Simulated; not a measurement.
Run report: Al, geometry relaxation (part 1 of 2)

- system: Al (slab, 25 atoms in the cell)
- method: DFT PBE+D3(BJ), scalar-relativistic, plane waves, PAW, no spin polarisation

The structure derives from an entry of the Crystallography Open Database. The input holds or restrains some coordinates. Forces given for the steps count only the free coordinates. It belongs to a series of runs on one base structure; here: Al at the far end of a hop. Figures and captions count atoms from 1; the log counts them from 0 in places.

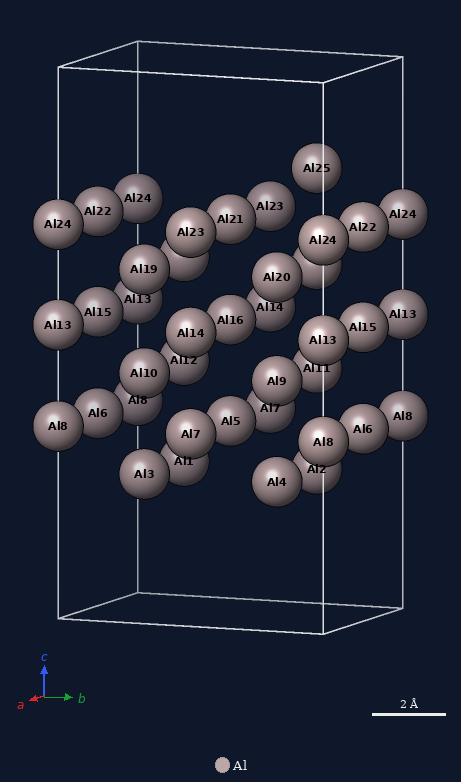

Fig. 1: The input geometry (spheres-only view of the cell of the calculation, with the vacuum cut short, seen slightly off an axis; atoms are numbered from 1 in the order of the input). An atom can appear more than once, as a periodic image.

**Input file**
```yaml
crystal:
  lattice:
    - [5.6324246406, 0.0, 0.0]
    - [0.0, 7.9654513158, 0.0]
    - [0.0, 0.0, 26.0405308008]
  atoms:
    - { symbol: Al, position: [0.25, 0.25, 0.3264142373] }
    - { symbol: Al, position: [0.25, 0.75, 0.3264142373] }
    - { symbol: Al, position: [0.75, 0.25, 0.3264142373] }
    - { symbol: Al, position: [0.75, 0.75, 0.3264142373] }
    - { symbol: Al, position: [0.5, 0.5, 0.3804878724] }
    - { symbol: Al, position: [0.5, 0.0, 0.3804878724] }
    - { symbol: Al, position: [0.0, 0.5, 0.3804878724] }
    - { symbol: Al, position: [0.0, 0.0, 0.3804878724] }
    - { symbol: Al, position: [0.75, 0.75, 0.4345615075] }
    - { symbol: Al, position: [0.75, 0.25, 0.4345615075] }
    - { symbol: Al, position: [0.25, 0.75, 0.4345615075] }
    - { symbol: Al, position: [0.25, 0.25, 0.4345615075] }
    - { symbol: Al, position: [0.0, 0.0, 0.4891298101] }
    - { symbol: Al, position: [0.0, 0.5, 0.4891298101] }
    - { symbol: Al, position: [0.5, 0.0, 0.4891298101] }
    - { symbol: Al, position: [0.5, 0.5, 0.4891298101] }
    - { symbol: Al, position: [0.25, 0.25, 0.5457253398] }
    - { symbol: Al, position: [0.25, 0.75, 0.5457253398] }
    - { symbol: Al, position: [0.75, 0.25, 0.5457253398] }
    - { symbol: Al, position: [0.75, 0.75, 0.5457253398] }
    - { symbol: Al, position: [0.5, 0.5, 0.5967133376] }
    - { symbol: Al, position: [0.5, 0.0, 0.5967133376] }
    - { symbol: Al, position: [0.0, 0.5, 0.5967133376] }
    - { symbol: Al, position: [0.0, 0.0, 0.5967133376] }
    - { symbol: Al, position: [0.2500866806, 1.7500889791, 0.6486437055] }
basis:
  ecutwfc: 420
kpoints:
  mp_grid: { grid: [5, 4, 1] }
hamiltonian:
  xc: pbe
  dispersion: d3bj
scf:
  occupations: { method: gaussian, width: 0.1 }
output:
  forces: true
  eigenvalues: true
  write_density: true
  write_potential: true
  elf: true
  volumetric_format: npy
relax:
  adjacent_minimum: "off"
  f_tol: 0.02
  max_steps: 70
  constraints: [{ sites: [0, 1, 2, 3, 4, 5, 6, 7, 8, 9, 10, 11] }]
efield:
  axis: 3
  dipole_correction: true
  ramp_width: 0.04
```

Command:
```bash
dft run input.yaml --threads 4 --pin off --max-ram 10240MiB --backend cpu --events-out ev --progress --plain --runs-dir out
```

**Output**
```
Engine: dft, x86_64-unknown-linux-gnu
Pseudopotentials: kind: paw
Pseudopotential: Al, paw, valence charge 3, recommended cutoff 420 eV (normal), Al.paw
Functional definition: PBE
  parameter kappa = 0.804
  parameter beta = 0.06672455060314922
  exchange = pbe_x(kappa = kappa, mu = beta*pi^2/3)
  correlation = pbe_c(beta = beta)
Crystal: 25 atoms, lattice volume = 1168.303 Å³
Basis set: ecut = 420 eV, 22887 PW (Γ), exchange–correlation on 80×108×360 points (8 copies of the dense FFT grid, shifted against one another)
Bands: 63, of which v1, the nominal top of the filled ones, is band 38 counted from 1 (37 counted from 0)
Symmetry: 1 space group operations
Space group: P1 (ITA 1), of the structure as read, at distance tolerance 1.1e-4 Å
k-points: 11 of 20 (time reversal used)
Non-local potential: Al, projectors of the file, l = 0: 2, l = 1: 2, l = 2: 1
PAW form: soft (Blöchl's): semilocal exchange-correlation on the pseudo side does not see the compensation charge
PAW one-centre angular grid: Al, 110 points (default); XC on 64 Gauss nodes
Initial density: superposition of atomic densities (neutral atoms: chi_scale 0, normalization atom), corrected by the library's trained network
Initial wavefunctions: pseudopotential atomic-orbital guess
Functional: x = pbe(κ = 0.804, μ = 0.2195149727645171), c = pbe(β = 0.06672455060314922)
SCF iter   1: F=—  HF=-13437.823701 eV  |F-HF|=—  |Δ(HF+E_count)|=         —  Δρ=1.34e-3  dr2=1.33e-1  ethr=1.77e-3  p=-0.010 e·Å  D=-1.57e-3 V/Å  ΔV_dip=0.04 eV  dr2_dipole=3.90e-2  V_vac-E_F(+/−)=4.04/4.00 eV  ⟨swp⟩=11.1  Hψ=4460  notcnv=0  defer=13
efield: sawtooth ramp at fractional position 0.9675 (placed from the atoms, in the widest stretch of the axis that holds none; the zero of the levels goes with the place), width 0.0400; the density the first Hamiltonian is built on has a dipole p = -0.010 e·Å; the dipole correction subtracts the counter field D = -1.57e-3 V/Å, which shifts the + side's vacuum level by +0.04 eV against the − side's; the planar-averaged density in the ramp window peaks in size at 5.1e-6 e/Å³
preconditioner: auto → LDOS  [metal: Δε(μ)=0.009 eV  Ē_g=6.278 eV  σ=0.100 eV  W_gap=0.05  n_scr=108 (ndim 8)  ℏωp=9.4 eV  f_vac=0.531  D(μ)=15.13/eV (n_scr^D=72)  β→1.0]
SCF iter   2: F=—  HF=-13437.818858 eV  |F-HF|=—  |Δ(HF+E_count)|=   4.84e-3  Δρ=4.06e-4  dr2=5.48e-3  ethr=1.78e-4  p=-0.036 e·Å  D=-5.55e-3 V/Å  ΔV_dip=0.14 eV  dr2_dipole=7.32e-4  V_vac-E_F(+/−)=4.16/4.02 eV  ⟨swp⟩=1.7  Hψ=1092  notcnv=0  defer=31
SCF iter   3: F=—  HF=-13437.820328 eV  |F-HF|=—  |Δ(HF+E_count)|=   1.47e-3  Δρ=1.36e-4  dr2=1.00e-3  ethr=7.31e-6  p=-0.038 e·Å  D=-5.84e-3 V/Å  ΔV_dip=0.15 eV  dr2_dipole=2.15e-4  V_vac-E_F(+/−)=4.17/4.02 eV  ⟨swp⟩=2.2  Hψ=971  notcnv=0  defer=31
SCF iter   4: F=—  HF=-13437.820321 eV  |F-HF|=—  |Δ(HF+E_count)|=   6.93e-6  Δρ=3.48e-5  dr2=6.44e-5  ethr=1.34e-6  p=-0.040 e·Å  D=-6.15e-3 V/Å  ΔV_dip=0.16 eV  dr2_dipole=4.79e-6  V_vac-E_F(+/−)=4.18/4.02 eV  ⟨swp⟩=2.5  Hψ=1016  notcnv=0  defer=31
iter 5 did not close the SCF: its close was put off for the readings that it lacked (scf_convergence_deferred on its scf_iter line)
SCF iter   5: F=-13437.820327 eV  HF=-13437.820326 eV  |F-HF|=1.33e-6  |Δ(HF+E_count)|=   4.95e-6  Δρ=9.75e-6  dr2=2.49e-6  ethr=8.59e-8  p=-0.040 e·Å  D=-6.15e-3 V/Å  ΔV_dip=0.16 eV  dr2_dipole=1.07e-7  V_vac-E_F(+/−)=4.18/4.02 eV  ⟨swp⟩=2.3  Hψ=962  notcnv=0  defer=31
SCF iter   6: F=-13437.820328 eV  HF=-13437.820328 eV  |F-HF|=2.11e-7  |Δ(HF+E_count)|=   2.20e-6  Δρ=2.98e-6  dr2=2.68e-7  ethr=3.32e-9  p=-0.040 e·Å  D=-6.16e-3 V/Å  ΔV_dip=0.16 eV  dr2_dipole=5.28e-11  V_vac-E_F(+/−)=4.18/4.02 eV  ⟨swp⟩=39.2  Hψ=7929  notcnv=0
SCF 1 converged in 6 iterations: F = -13437.820328 eV  dr2 = 2.68e-7
  greatest PAW one-centre occupation: 0.507 electrons in one spin orbital (limit 2), on the Al atom at site 24 (counted from 0), in its partial waves of l = 0
relax step   1: F+E_penalty+E_count = -13437.82032846 eV  Δ(F+E_penalty+E_count) = +0.000e0 eV  max|allowed force component| = 6.656e-1 eV/Å  Δτ_max = 0.0000 Å  (6 SCF iters, dr2 threshold 1.00e-5 eV, accepted)
Initial density: handed on by an earlier stage of this run
Initial wavefunctions: those handed on with the density
iter 1 solved again at ethr=1.83e-4 eV; its pass at ethr=3.10e-3 eV (dr2=1.38e-1 eV) is discarded
SCF iter   1: F=—  HF=-13437.942669 eV  |F-HF|=—  |Δ(HF+E_count)|=         —  Δρ=1.51e-3  dr2=1.36e-1  ethr=1.83e-4  p=-0.040 e·Å  D=-6.16e-3 V/Å  ΔV_dip=0.16 eV  dr2_dipole=2.34e-3  V_vac-E_F(+/−)=4.17/4.01 eV  ⟨swp⟩=1.0  Hψ=2407  notcnv=0  defer=169
efield: sawtooth ramp at fractional position 0.9675 (handed on by an earlier solve), width 0.0400; the density the first Hamiltonian is built on has a dipole p = -0.040 e·Å; the dipole correction subtracts the counter field D = -6.16e-3 V/Å, which shifts the + side's vacuum level by +0.16 eV against the − side's; the planar-averaged density in the ramp window peaks in size at 5.2e-8 e/Å³
preconditioner: auto → LDOS  [metal: Δε(μ)=0.029 eV  Ē_g=6.257 eV  σ=0.100 eV  W_gap=0.16  n_scr=108 (ndim 8)  ℏωp=9.4 eV  f_vac=0.529  D(μ)=14.38/eV (n_scr^D=72)  β→1.0]
SCF iter   2: F=—  HF=-13437.923180 eV  |F-HF|=—  |Δ(HF+E_count)|=   1.95e-2  Δρ=6.08e-4  dr2=9.19e-3  ethr=1.81e-4  p=-0.034 e·Å  D=-5.31e-3 V/Å  ΔV_dip=0.14 eV  dr2_dipole=5.28e-5  V_vac-E_F(+/−)=4.17/4.03 eV  ⟨swp⟩=2.5  Hψ=896  notcnv=0  defer=169
SCF iter   3: F=—  HF=-13437.923748 eV  |F-HF|=—  |Δ(HF+E_count)|=   5.67e-4  Δρ=1.73e-4  dr2=2.01e-3  ethr=1.23e-5  p=-0.030 e·Å  D=-4.60e-3 V/Å  ΔV_dip=0.12 eV  dr2_dipole=2.50e-5  V_vac-E_F(+/−)=4.15/4.03 eV  ⟨swp⟩=2.5  Hψ=1188  notcnv=0  defer=169
SCF iter   4: F=—  HF=-13437.923602 eV  |F-HF|=—  |Δ(HF+E_count)|=   1.45e-4  Δρ=5.76e-5  dr2=2.84e-4  ethr=2.68e-6  p=-0.029 e·Å  D=-4.46e-3 V/Å  ΔV_dip=0.12 eV  dr2_dipole=7.98e-7  V_vac-E_F(+/−)=4.15/4.03 eV  ⟨swp⟩=2.0  Hψ=868  notcnv=0  defer=169
SCF iter   5: F=-13437.923589 eV  HF=-13437.923593 eV  |F-HF|=3.77e-6  |Δ(HF+E_count)|=   9.67e-6  Δρ=1.18e-5  dr2=8.54e-6  ethr=3.69e-8  p=-0.028 e·Å  D=-4.33e-3 V/Å  ΔV_dip=0.11 eV  dr2_dipole=3.58e-8  V_vac-E_F(+/−)=4.15/4.03 eV  ⟨swp⟩=32.4  Hψ=8468  notcnv=0
SCF 2 converged in 5 iterations: F = -13437.923589 eV  dr2 = 8.54e-6
  greatest PAW one-centre occupation: 0.499 electrons in one spin orbital (limit 2), on the Al atom at site 24 (counted from 0), in its partial waves of l = 0
relax step   2: F+E_penalty+E_count = -13437.92358905 eV  Δ(F+E_penalty+E_count) = -1.033e-1 eV  max|allowed force component| = 6.802e-2 eV/Å  Δτ_max = 0.1094 Å  (5 SCF iters, dr2 threshold 2.77e-5 eV, accepted)
SCF iter   1: F=—  HF=-13437.937481 eV  |F-HF|=—  |Δ(HF+E_count)|=         —  Δρ=7.34e-4  dr2=3.75e-2  ethr=5.53e-4  p=-0.028 e·Å  D=-4.33e-3 V/Å  ΔV_dip=0.11 eV  dr2_dipole=2.65e-3  V_vac-E_F(+/−)=4.14/4.03 eV  ⟨swp⟩=2.5  Hψ=1409  notcnv=0  defer=176
efield: sawtooth ramp at fractional position 0.9675 (handed on by an earlier solve), width 0.0400; the density the first Hamiltonian is built on has a dipole p = -0.028 e·Å; the dipole correction subtracts the counter field D = -4.33e-3 V/Å, which shifts the + side's vacuum level by +0.11 eV against the − side's; the planar-averaged density in the ramp window peaks in size at 3.8e-8 e/Å³
preconditioner: auto → LDOS  [metal: Δε(μ)=0.034 eV  Ē_g=6.248 eV  σ=0.100 eV  W_gap=0.19  n_scr=108 (ndim 8)  ℏωp=9.4 eV  f_vac=0.529  D(μ)=13.94/eV (n_scr^D=68)  β→1.0]
SCF iter   2: F=—  HF=-13437.933296 eV  |F-HF|=—  |Δ(HF+E_count)|=   4.18e-3  Δρ=2.15e-4  dr2=2.18e-3  ethr=5.00e-5  p=-0.027 e·Å  D=-4.26e-3 V/Å  ΔV_dip=0.11 eV  dr2_dipole=4.11e-4  V_vac-E_F(+/−)=4.15/4.03 eV  ⟨swp⟩=1.1  Hψ=804  notcnv=0  defer=176
SCF iter   3: F=—  HF=-13437.933228 eV  |F-HF|=—  |Δ(HF+E_count)|=   6.80e-5  Δρ=6.76e-5  dr2=2.99e-4  ethr=2.90e-6  p=-0.026 e·Å  D=-3.97e-3 V/Å  ΔV_dip=0.10 eV  dr2_dipole=3.12e-5  V_vac-E_F(+/−)=4.14/4.03 eV  ⟨swp⟩=2.0  Hψ=923  notcnv=0  defer=176
SCF iter   4: F=—  HF=-13437.933245 eV  |F-HF|=—  |Δ(HF+E_count)|=   1.66e-5  Δρ=1.22e-5  dr2=3.46e-6  ethr=3.98e-7  p=-0.025 e·Å  D=-3.94e-3 V/Å  ΔV_dip=0.10 eV  dr2_dipole=1.15e-7  V_vac-E_F(+/−)=4.14/4.03 eV  ⟨swp⟩=2.2  Hψ=741  notcnv=0  defer=176
SCF iter   5: F=—  HF=-13437.933579 eV  |F-HF|=—  |Δ(HF+E_count)|=   3.34e-4  Δρ=4.32e-6  dr2=7.20e-7  ethr=4.61e-9  p=-0.025 e·Å  D=-3.91e-3 V/Å  ΔV_dip=0.10 eV  dr2_dipole=3.66e-8  V_vac-E_F(+/−)=4.14/4.03 eV  ⟨swp⟩=2.9  Hψ=1114  notcnv=0  defer=176
SCF iter   6: F=-13437.933579 eV  HF=-13437.933579 eV  |F-HF|=4.57e-8  |Δ(HF+E_count)|=   4.10e-7  Δρ=1.17e-6  dr2=5.64e-8  ethr=1.33e-10  p=-0.025 e·Å  D=-3.90e-3 V/Å  ΔV_dip=0.10 eV  dr2_dipole=4.13e-9  V_vac-E_F(+/−)=4.14/4.03 eV  ⟨swp⟩=29.1  Hψ=7344  notcnv=0
SCF 3 converged in 6 iterations: F = -13437.933579 eV  dr2 = 5.64e-8
  greatest PAW one-centre occupation: 0.498 electrons in one spin orbital (limit 2), on the Al atom at site 24 (counted from 0), in its partial waves of l = 0
relax step   3: F+E_penalty+E_count = -13437.93357904 eV  Δ(F+E_penalty+E_count) = -9.990e-3 eV  max|allowed force component| = 3.971e-2 eV/Å  Δτ_max = 0.0696 Å  (6 SCF iters, accepted)
SCF iter   1: F=—  HF=-13437.934795 eV  |F-HF|=—  |Δ(HF+E_count)|=         —  Δρ=2.37e-4  dr2=2.30e-3  ethr=6.14e-5  p=-0.025 e·Å  D=-3.90e-3 V/Å  ΔV_dip=0.10 eV  dr2_dipole=4.49e-5  V_vac-E_F(+/−)=4.14/4.03 eV  ⟨swp⟩=2.0  Hψ=1392  notcnv=0  defer=177
efield: sawtooth ramp at fractional position 0.9675 (handed on by an earlier solve), width 0.0400; the density the first Hamiltonian is built on has a dipole p = -0.025 e·Å; the dipole correction subtracts the counter field D = -3.90e-3 V/Å, which shifts the + side's vacuum level by +0.10 eV against the − side's; the planar-averaged density in the ramp window peaks in size at 3.2e-8 e/Å³
preconditioner: auto → LDOS  [metal: Δε(μ)=0.034 eV  Ē_g=6.251 eV  σ=0.100 eV  W_gap=0.19  n_scr=108 (ndim 8)  ℏωp=9.4 eV  f_vac=0.530  D(μ)=14.54/eV (n_scr^D=72)  β→1.0]
SCF iter   2: F=—  HF=-13437.934373 eV  |F-HF|=—  |Δ(HF+E_count)|=   4.22e-4  Δρ=6.12e-5  dr2=5.59e-5  ethr=3.06e-6  p=-0.025 e·Å  D=-3.88e-3 V/Å  ΔV_dip=0.10 eV  dr2_dipole=4.89e-8  V_vac-E_F(+/−)=4.13/4.03 eV  ⟨swp⟩=2.5  Hψ=1100  notcnv=0  defer=177
SCF iter   3: F=—  HF=-13437.934780 eV  |F-HF|=—  |Δ(HF+E_count)|=   4.07e-4  Δρ=1.74e-5  dr2=1.81e-5  ethr=7.45e-8  p=-0.025 e·Å  D=-3.91e-3 V/Å  ΔV_dip=0.10 eV  dr2_dipole=2.66e-7  V_vac-E_F(+/−)=4.13/4.03 eV  ⟨swp⟩=2.5  Hψ=1083  notcnv=0  defer=177
SCF iter   4: F=—  HF=-13437.934782 eV  |F-HF|=—  |Δ(HF+E_count)|=   2.23e-6  Δρ=4.76e-6  dr2=7.06e-7  ethr=2.42e-8  p=-0.025 e·Å  D=-3.89e-3 V/Å  ΔV_dip=0.10 eV  dr2_dipole=1.39e-9  V_vac-E_F(+/−)=4.13/4.03 eV  ⟨swp⟩=2.2  Hψ=877  notcnv=0  defer=177
SCF iter   5: F=-13437.934782 eV  HF=-13437.934782 eV  |F-HF|=7.38e-8  |Δ(HF+E_count)|=   3.41e-7  Δρ=1.21e-6  dr2=5.11e-8  ethr=1.33e-10  p=-0.025 e·Å  D=-3.89e-3 V/Å  ΔV_dip=0.10 eV  dr2_dipole=6.45e-11  V_vac-E_F(+/−)=4.13/4.03 eV  ⟨swp⟩=26.9  Hψ=6930  notcnv=0
SCF 4 converged in 5 iterations: F = -13437.934782 eV  dr2 = 5.11e-8
relax step   4: F+E_penalty+E_count = -13437.93478226 eV  Δ(F+E_penalty+E_count) = -1.203e-3 eV  max|allowed force component| = 1.525e-2 eV/Å  Δτ_max = 0.0248 Å  (5 SCF iters, accepted)
```

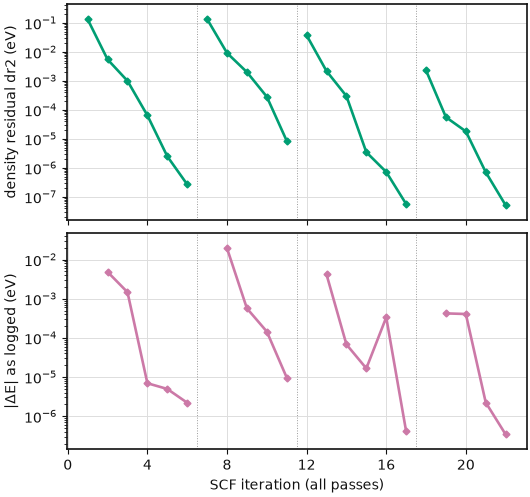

Fig. 2: Convergence of the self-consistent field: density residual dr2 and size of the energy change against the SCF iteration. The dotted lines part the SCF passes of the relaxation: geometry steps, rejected trials and re-solves on a re-selected basis. The passes take 6, 5, 6 and 5 iterations.

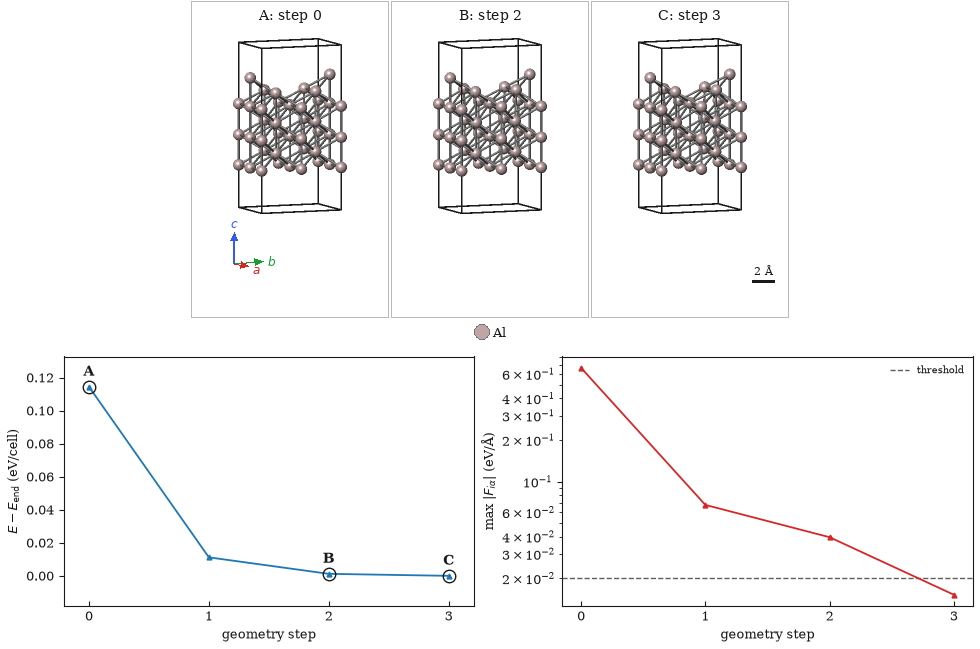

Fig. 3: Frames of the restrained relaxation (ball-and-stick view of the cell of the calculation, with the vacuum cut short (origin shifted), seen slightly off an axis) above the curves, on which the letters mark them (the first geometry is step 0 here and step 1 in the log).

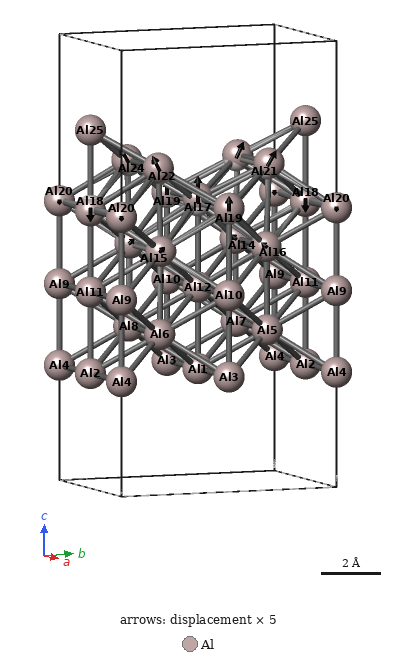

Fig. 4: Start (faint) and end (solid) with the displacements as black arrows, magnified 5 times (ball-and-stick view of the cell of the calculation, with the vacuum cut short (origin shifted), seen slightly off an axis). After 3 geometry steps the energy has fallen by 0.114 eV per cell of the calculation. The largest force component goes from 0.67 to 0.015 eV/Å. The atom that moves furthest is Al17 (0.19 Å). The lattice vectors keep their values. Among the contacts that change: Al12–Al17 2.895 → 3.086 Å, Al10–Al19 2.895 → 3.004 Å, Al18–Al25 2.680 → 2.782 Å, Al11–Al18 2.895 → 2.793 Å. Among the angles that change: Al21–Al25–Al24 122.0° → 125.2°, Al21–Al25–Al23 60.6° → 63.6°. (Atoms are counted from 1 in the order of the input.)

```
WARN: The output density's exchange-correlation potential varies sharply where the density is thin. Do not read a vacuum level from v_tot or v_xc, or from such a field of the output density. On a cell that repeats whose density bears no net charge and no dipole along the vacuum's axis use v_es (v_loc + v_h of the components); under efield.dipole_correction with no amplitude use v_es + v_field, which holds any external_charges[].barrier, or the levels of the report's work_function block, which leave it out; under a non-zero efield.amplitude the vacuum is tilted and has no level; on a cell that repeats and bears such a dipole with no correction it is tilted too, and efield.dipole_correction with no amplitude gives each side of its ramp a level where efield: is served; in a cell that repeats whose density bears a net charge (total_charge, or a fill off its count) it is curved and has none; of a slab under crystal.periodic whose density bears no net charge use v_es, which has a level on each side, short of where the two are joined; of another it falls or rises all the way out and has none; of a slab beside external_charges read slab_vacuum_level instead, which it has where they leave it neutral. The grid or the basis barely resolves most such structure, and the values can differ between equally converged runs; as a rule a tighter scf.convergence.dr2_threshold does not remove it. Where the density itself ripples (under the LDA too) a higher basis.ecutwfc lessens it. The files hold the spikes' plane waves up to the density's cutoff. Files: v_tot_of_output_density and the like, and their columns of v_z.tsv (output.write_potential); v_xc_of_output_density and the like, and their columns of v_comp_z.tsv (output.write_potential_components). Measured: with its Gaussian average of σ = 0.25 Å subtracted twice, the exchange-correlation potential is over 0.1 eV at 12 of the grid points where the equally averaged density (valence and model cores) is under 1e-3 e/Å³, and 0.112 eV at the most among them, at an averaged density of 9.7e-4 e/Å³. The input density's (outcome.potential() and, of a run that writes arrays, v_tot and v_xc) is over 0.1 eV, so measured, at 54 points of its own thin density, 0.125 eV at the most. See output.write_potential in the manual, Limitations
SCF converged after 5 iterations
Free energy (F): -13437.934782 eV
Harris-Foulkes:  -13437.934782 eV  (|F-HF|=7.38e-8)
Internal energy: -13437.862430 eV  (E = F + TS)
E sigma→0 (E₀):  -13437.898606 eV
Entropy (-TS):   -0.072352 eV (-2.894 meV/atom)
Fermi energy:    0.216929 eV
Dipole field:    D = -0.003898 V/Å  (p = -0.025168 e·Å, saw-weighted, corrected)
Work function:   Φ+ = 4.1325 eV   Φ− = 4.0310 eV
```

The PBE+D3(BJ) relaxation behind this (25 atoms in its input) needed 31 s on 4 threads of AMD EPYC 9R45 (Zen 5), with a peak memory of 2.1 GiB. The host was shared with other jobs. The program was a development build.
